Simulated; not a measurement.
# Run report: Ba₂YRuO₆ (charge +1), single-point calculation

- system: Ba₂YRuO₆ (Fm-3m, 10 atoms in the cell, total charge +1)
- method: DFT PBE, scalar-relativistic, plane waves, PAW, no spin polarisation

The structure derives from an entry of the Crystallography Open Database. Figures and captions count atoms from 1; the log counts them from 0 in places.

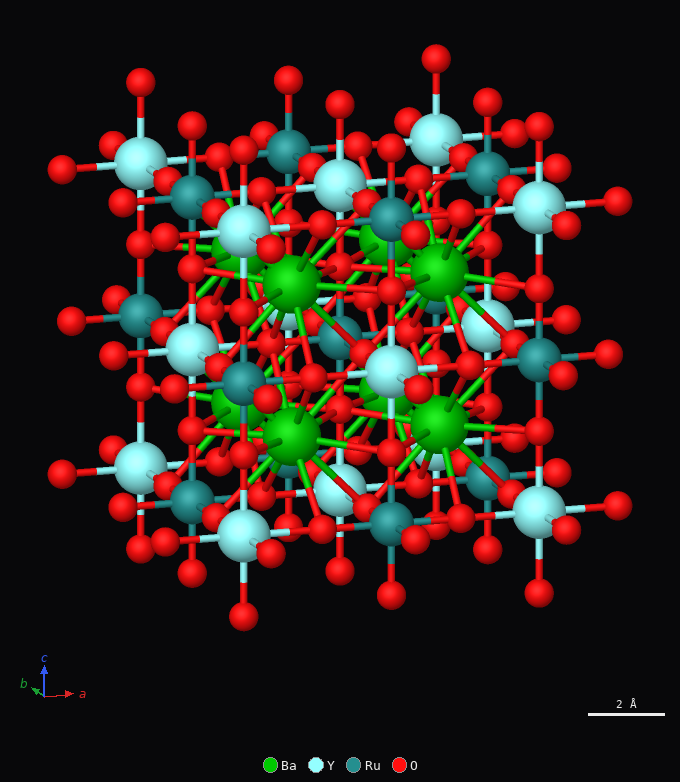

*The structure as given in the input (ball-and-stick view of the cell 4 times as large as that of the calculation, set on its symmetry axes, seen slightly off an axis; bonded neighbours outside the cell are drawn too).*

Input file
```yaml
crystal:
  lattice:
    - [0.0, 4.1695, 4.1695]
    - [4.1695, 0.0, 4.1695]
    - [4.1695, 4.1695, 0.0]
  atoms:
    - { symbol: Ba, position: [0.25, 0.25, 0.25] }
    - { symbol: Ba, position: [0.75, 0.75, 0.75] }
    - { symbol: "Y", position: [0.0, 0.0, 0.0] }
    - { symbol: Ru, position: [0.5, 0.5, 0.5] }
    - { symbol: O, position: [0.7343, 0.2657, 0.2657] }
    - { symbol: O, position: [0.2657, 0.7343, 0.2657] }
    - { symbol: O, position: [0.2657, 0.7343, 0.7343] }
    - { symbol: O, position: [0.7343, 0.2657, 0.7343] }
    - { symbol: O, position: [0.2657, 0.2657, 0.7343] }
    - { symbol: O, position: [0.7343, 0.7343, 0.2657] }
total_charge: 1.0
basis:
  ecutwfc: 500
  fft_grid_basis: typed
kpoints:
  mp_grid: { grid: [6, 6, 6] }
hamiltonian:
  xc: pbe
scf:
  occupations: { method: gaussian, width: 0.05 }
output:
  forces: true
  stress: true
  eigenvalues: true
  bader: true
  write_density: true
  volumetric_format: npy
```

Run as:
```bash
dft run input.yaml --threads 2 --pin off --max-ram 4096MiB --backend cpu --events-out ev --progress --plain --runs-dir out
```

What the program printed
```
Engine: dft, aarch64-unknown-linux-gnu
Pseudopotentials: kind: paw
Pseudopotential: Ba, paw, valence charge 10, recommended cutoff 420 eV (normal), Ba.paw
Pseudopotential: Y, paw, valence charge 11, recommended cutoff 420 eV (normal), Y.paw
Pseudopotential: Ru, paw, valence charge 16, recommended cutoff 420 eV (normal), Ru.paw
Pseudopotential: O, paw, valence charge 6, recommended cutoff 420 eV (normal), O.paw
Functional definition: PBE
  parameter kappa = 0.804
  parameter beta = 0.06672455060314922
  exchange = pbe_x(kappa = kappa, mu = beta*pi^2/3)
  correlation = pbe_c(beta = beta)
Crystal: 10 atoms, lattice volume = 144.971 Å³
Basis set: ecut = 500 eV, 3695 PW (Γ), exchange–correlation on 90×90×90 points (8 copies of the dense FFT grid, shifted against one another)
Bands: 51, of which v1, the nominal top of the filled ones, is band 41 counted from 1 (40 counted from 0)
Symmetry: 48 space group operations
Space group: Fm-3m (ITA 225), of the structure as read, at distance tolerance 5.3e-5 Å
k-points: 16 of 216
Non-local potential: Ba, projectors of the file, l = 0: 3, l = 1: 2, l = 2: 2, l = 3: 2
Non-local potential: Y, projectors of the file, l = 0: 3, l = 1: 2, l = 2: 2, l = 3: 1
Non-local potential: Ru, projectors of the file, l = 0: 3, l = 1: 2, l = 2: 2, l = 3: 1
Non-local potential: O, projectors of the file, l = 0: 2, l = 1: 2, l = 2: 1
PAW form: soft (Blöchl's): semilocal exchange-correlation on the pseudo side does not see the compensation charge
PAW one-centre angular grid: Ba, 194 points (default); XC on 64 Gauss nodes
PAW one-centre angular grid: Y, 590 points (default); XC on 64 Gauss nodes
PAW one-centre angular grid: Ru, 590 points (default); XC on 64 Gauss nodes
PAW one-centre angular grid: O, 110 points (default); XC on 64 Gauss nodes
Initial density: superposition of atomic densities (neutral atoms scaled as one to the charged cell's electrons: chi_scale 0, normalization atom), corrected by the library's trained network
Initial wavefunctions: pseudopotential atomic-orbital guess
Functional: x = pbe(κ = 0.804, μ = 0.2195149727645171), c = pbe(β = 0.06672455060314922)
SCF iter   1: F=—  HF=-25051.580567 eV  |F-HF|=—  |Δ(HF+E_count)|=         —  Δρ=2.34e-2  dr2=1.08e0  ethr=1.77e-3  ⟨swp⟩=6.5  Hψ=3240  notcnv=0  defer=9
preconditioner: auto → Kerker (q_TF=auto, 2.481 Å⁻¹)  [metal: Δε(μ)=0.033 eV  Ē_g=13.589 eV  σ=0.050 eV  W_gap=0.33  n_scr=26 (ndim 8)  ℏωp=26.2 eV  f_vac=0.000  D(μ)=8.93/eV (n_scr^D=88)]
SCF iter   2: F=—  HF=-25051.402287 eV  |F-HF|=—  |Δ(HF+E_count)|=   1.78e-1  Δρ=9.27e-3  dr2=2.20e-1  ethr=1.32e-3  ⟨swp⟩=2.0  Hψ=1042  notcnv=0  defer=41
SCF iter   3: F=—  HF=-25051.372603 eV  |F-HF|=—  |Δ(HF+E_count)|=   2.97e-2  Δρ=2.52e-3  dr2=1.45e-2  ethr=2.69e-4  ⟨swp⟩=3.1  Hψ=1543  notcnv=0  defer=44
SCF iter   4: F=—  HF=-25051.370843 eV  |F-HF|=—  |Δ(HF+E_count)|=   1.76e-3  Δρ=5.92e-4  dr2=1.09e-3  ethr=1.77e-5  ⟨swp⟩=3.0  Hψ=1459  notcnv=0  defer=44
SCF iter   5: F=—  HF=-25051.370997 eV  |F-HF|=—  |Δ(HF+E_count)|=   1.54e-4  Δρ=1.89e-4  dr2=9.30e-5  ethr=1.33e-6  ⟨swp⟩=2.2  Hψ=1265  notcnv=0  defer=44
SCF iter   6: F=—  HF=-25051.371171 eV  |F-HF|=—  |Δ(HF+E_count)|=   1.74e-4  Δρ=5.59e-5  dr2=6.07e-6  ethr=1.13e-7  ⟨swp⟩=2.0  Hψ=1231  notcnv=0  defer=44
SCF iter   7: F=—  HF=-25051.371173 eV  |F-HF|=—  |Δ(HF+E_count)|=   1.48e-6  Δρ=1.34e-5  dr2=4.04e-7  ethr=7.40e-9  ⟨swp⟩=2.0  Hψ=1398  notcnv=0  defer=44
SCF iter   8: F=-25051.371173 eV  HF=-25051.371173 eV  |F-HF|=2.41e-8  |Δ(HF+E_count)|=   6.17e-8  Δρ=3.83e-6  dr2=4.16e-8  ethr=1.22e-10  ⟨swp⟩=11.9  Hψ=4236  notcnv=0
SCF 1 converged in 8 iterations: F = -25051.371173 eV  dr2 = 4.16e-8
  greatest PAW one-centre occupation: 0.996 electrons in one spin orbital (limit 2), on the Ru atom at site 3 (counted from 0), in its partial waves of l = 0
SCF converged after 8 iterations
Free energy (F): -25051.371173 eV
Harris-Foulkes:  -25051.371173 eV  (|F-HF|=2.41e-8)
Internal energy: -25051.359405 eV  (E = F + TS)
E sigma→0 (E₀):  -25051.365289 eV
Entropy (-TS):   -0.011768 eV (-1.177 meV/atom)
Fermi energy:    10.611444 eV
--- Per-component energies (eV) ---
  E_band       = -301.986967
  E_kinetic    = 2184.959724
  E_local      = -5311.223067  (includes V_loc(G=0)·N_el)
  E_nonlocal   = 787.854463
  E_hartree    = 1926.968248
  E_xc         = -1136.058917
  E_vxc        = -1265.759075  (∫ρ·V_xc dr)
  E_paw        = -17679.673232  (= ΣΔE_a)
  E_vpaw       = -551.759919  (= ΣTr[D̂ρ^β])
  E_aug_tail   = 0.006207  (compensation charges beyond the density's cutoff)
  E_ewald      = -5824.192831
  E_smearing   = -0.011768  (= −TS)
  E_closure    = 0.000000  (closes the sum)
  E_deformation_potential = 20.331715  (in the stress; not in F)
  Σ components = -25051.371173   (vs F -25051.371173, Δ=0.00e0)
--- Forces (eV/Å), atoms counted from 1 ---
  atom   1  Ba     0.00000000    -0.00000000     0.00000000
  atom   2  Ba     0.00000000     0.00000000    -0.00000000
  atom   3  Y     -0.00000000     0.00000000     0.00000000
  atom   4  Ru     0.00000000    -0.00000000    -0.00000000
  atom   5  O      0.84389269     0.00000000     0.00000000
  atom   6  O     -0.00000000     0.84389269     0.00000000
  atom   7  O     -0.84389269    -0.00000000     0.00000000
  atom   8  O      0.00000000    -0.84389269     0.00000000
  atom   9  O     -0.00000000     0.00000000     0.84389269
  atom  10  O     -0.00000000     0.00000000    -0.84389269
  max |Σ_I F_I| component: 5.55e-16 eV/Å
--- Stress (GPa, compression-positive) ---
        7.038048       0.000000       0.000000
       -0.000000       7.038048       0.000000
        0.000000       0.000000       7.038048
  P = ⅓ Tr σ = 7.0380 GPa (70.380 kbar)
--- Band table (eV; the first three rows and the last of 16) ---
  k-point 0: bands = ["-64.0898", "-33.9784", "-33.9784", "-33.9784", "-29.5480", "-15.0047", "-14.8595", "-10.1668", "-10.1668", "-10.1668", "-7.1177", "-6.6690", "-6.6690", "-5.7621", "-5.7621", "-5.7621", "-0.6796", "-0.6796", "-0.6796", "-0.1423", "-0.1423", "-0.1423", "4.7269", "4.7269", "5.5627", "6.1147", "6.1147", "6.1147", "7.7688", "7.7688", "7.7688", "8.6266", "8.6266", "8.6266", "9.2755", "9.2755", "9.2755", "9.6112", "9.6112", "9.6112", "10.3488", "10.3488", "10.3488", "13.7132", "13.7132", "14.9729", "14.9729", "15.9840", "15.9840", "15.9840", "16.1246"]
  k-point 1: bands = ["-64.0898", "-33.9784", "-33.9784", "-33.9784", "-29.5479", "-14.9943", "-14.8676", "-10.1767", "-10.1712", "-10.1712", "-7.0592", "-6.6223", "-6.6223", "-5.8846", "-5.8215", "-5.8215", "-0.6171", "-0.6171", "-0.5253", "-0.1489", "-0.1489", "-0.0830", "4.8570", "4.8570", "5.7216", "5.9857", "6.0844", "6.0844", "7.5289", "7.6306", "7.6306", "8.4096", "8.4096", "8.6804", "8.9255", "9.1229", "9.1229", "9.4823", "9.4823", "9.5452", "10.4114", "10.4980", "10.4980", "13.9686", "13.9686", "15.2661", "15.2661", "15.8726", "15.9632", "15.9632", "16.5333"]
  k-point 2: bands = ["-64.0898", "-33.9784", "-33.9784", "-33.9784", "-29.5479", "-14.9657", "-14.8914", "-10.1973", "-10.1799", "-10.1799", "-6.8736", "-6.5014", "-6.5014", "-6.1937", "-5.9673", "-5.9673", "-0.4642", "-0.4642", "-0.1913", "-0.1887", "-0.1887", "0.0352", "5.1780", "5.1780", "5.6794", "6.0171", "6.0171", "6.1961", "6.9883", "7.2593", "7.2593", "8.0635", "8.0635", "8.2430", "8.8235", "8.9163", "8.9163", "9.2266", "9.2266", "9.3781", "10.5317", "10.7162", "10.7162", "14.4582", "14.4582", "15.7747", "15.7747", "16.0076", "16.2009", "16.2009", "17.0217"]
  k-point 15: bands = ["-64.0898", "-33.9784", "-33.9784", "-33.9784", "-29.5478", "-14.9384", "-14.9118", "-10.2002", "-10.1727", "-10.1558", "-7.1604", "-6.7908", "-6.5453", "-6.0620", "-5.8068", "-5.7552", "-0.2154", "-0.1979", "-0.1238", "-0.0724", "-0.0403", "0.0315", "4.6882", "4.9609", "5.4273", "5.7586", "5.8670", "5.9093", "7.1039", "7.3827", "7.4100", "8.1395", "8.2983", "8.4594", "8.5544", "8.5641", "8.7321", "8.8215", "8.9298", "9.4240", "10.3230", "10.8479", "11.0450", "13.7999", "14.2034", "16.4322", "16.4463", "16.4629", "16.7565", "17.2297", "17.3461"]
--- Bader charges: 10 sites ---
  site symbol  charge [e]  shift [e]
     0     Ba      1.6070     0.0000
     1     Ba      1.6070     0.0000
     2      Y      2.1591     0.0000
     3     Ru      2.1149     0.0026
     4      O     -1.0813     0.0004
     5      O     -1.0814     0.0004
     6      O     -1.0813     0.0004
     7      O     -1.0813     0.0004
     8      O     -1.0813     0.0004
     9      O     -1.0813     0.0004
  estimated error of the sums over rays = 4.0e-4 e
```

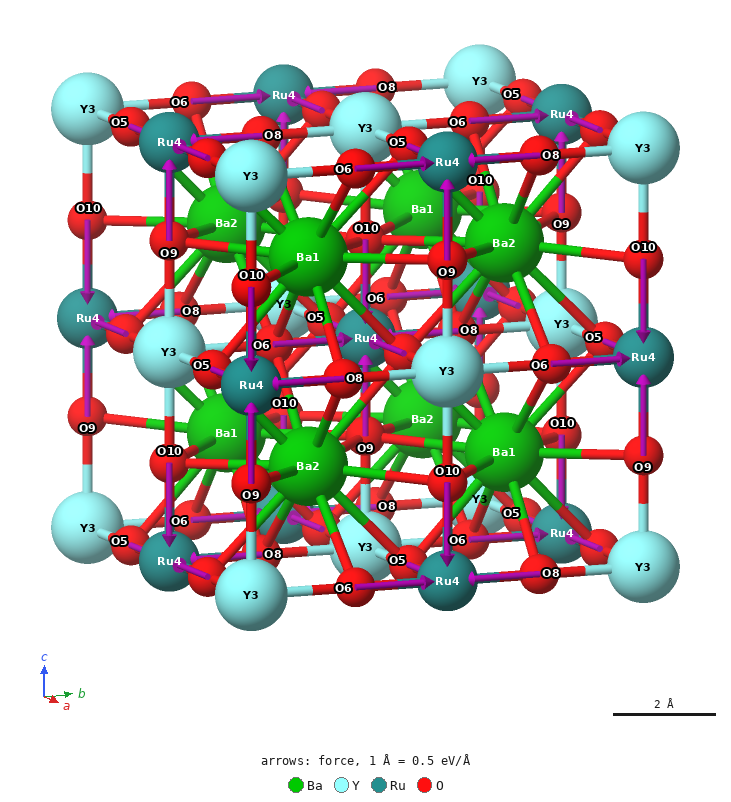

*Forces on the atoms as pink arrows (ball-and-stick view of the cell 4 times as large as that of the calculation, set on its symmetry axes, seen slightly off an axis; atoms are numbered from 1 in the order of the input).*

The largest act on all 6 O atoms (0.84 eV/Å). The geometry is not a stationary point of this energy.

Results in brief

| quantity | value |
| --- | --- |
| outcome | converged |
| space group (tolerance 0.01 Å) | Fm-3m (225) |
| electrons treated | 82 |
| free energy | −25051.3712 eV |
| Fermi energy | 10.611 eV |
| gap on the k-point mesh | none (metallic) |
| pressure | 7.04 GPa |
| largest force (length of the vector) | 0.844 eV/Å |
| hardware | 2 threads of Arm Neoverse V2, 24 GiB of memory available, shared host |
| wall time | 33 s (CPU time 65 s) |
| peak memory | 0.55 GiB |
